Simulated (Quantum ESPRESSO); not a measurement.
# Phonon dispersion of NaH

NaH (space group Fm3̄m, No. 225), a = 4.837 Å. The phonons were computed with PBE in Quantum ESPRESSO from force constants that density-functional perturbation theory gave on 4 × 4 × 4 wavevectors (a plane-wave cutoff of 816 eV and 8 × 8 × 8 k-points), at the computed lattice constants. The density of states is smoothed a little.

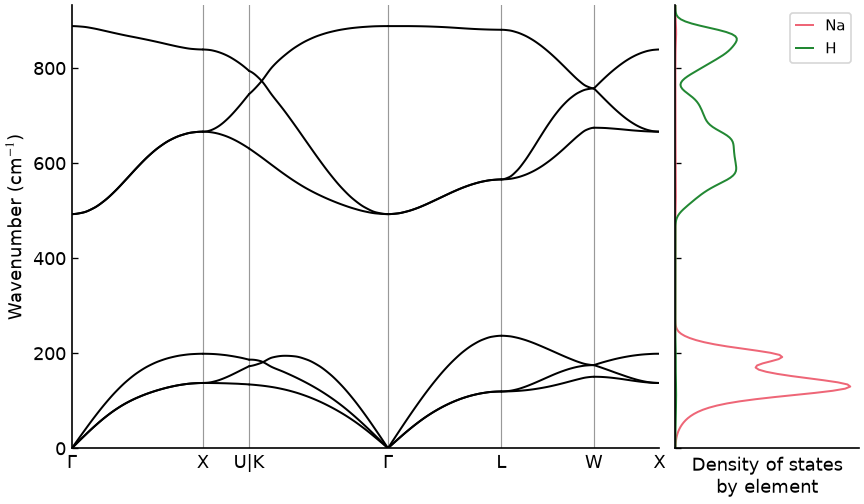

The highest frequency on these lines is 888 cm⁻¹, at Γ. A gap from 237 to 492 cm⁻¹ parts the acoustic from the optical branches. Under the gap Na carries nearly 100 % of the kinetic energy, over it H carries nearly 100 %. The density of states peaks near 130 cm⁻¹; half of all modes lie below 237 cm⁻¹. Along Γ–X, for example, the two lowest branches coincide: they are the transverse acoustic pair, which reaches 137 cm⁻¹ at X. With these modes the heat capacity at 300 K is 70 % of the Dulong–Petit value.

Wall times in the study that this comes from, which may hold more runs than are used here (PBE, NaH, 2 atoms, k-mesh 8×8×8, cutoff 60 Ry), on shared hosts:

| program | run | q-mesh | hardware | wall time |
| --- | --- | --- | --- | --- |
| Quantum ESPRESSO's pw.x | SCF | – | 4 MPI ranks of AMD EPYC 9R45 (Zen 5) | 2.1 s |
| Quantum ESPRESSO's ph.x | phonons by linear response | 4×4×4 | 4 MPI ranks of AMD EPYC 9R45 (Zen 5) | 3.5 min |
| Quantum ESPRESSO's matdyn.x | phonon dispersion | 4×4×4 | 1 thread of AMD EPYC 9R45 (Zen 5) | 0.6 s |

Each time is that of one step. Some steps read the files of earlier runs, which need not all be listed here.

[This study's Quantum ESPRESSO runs used version 7.5.]
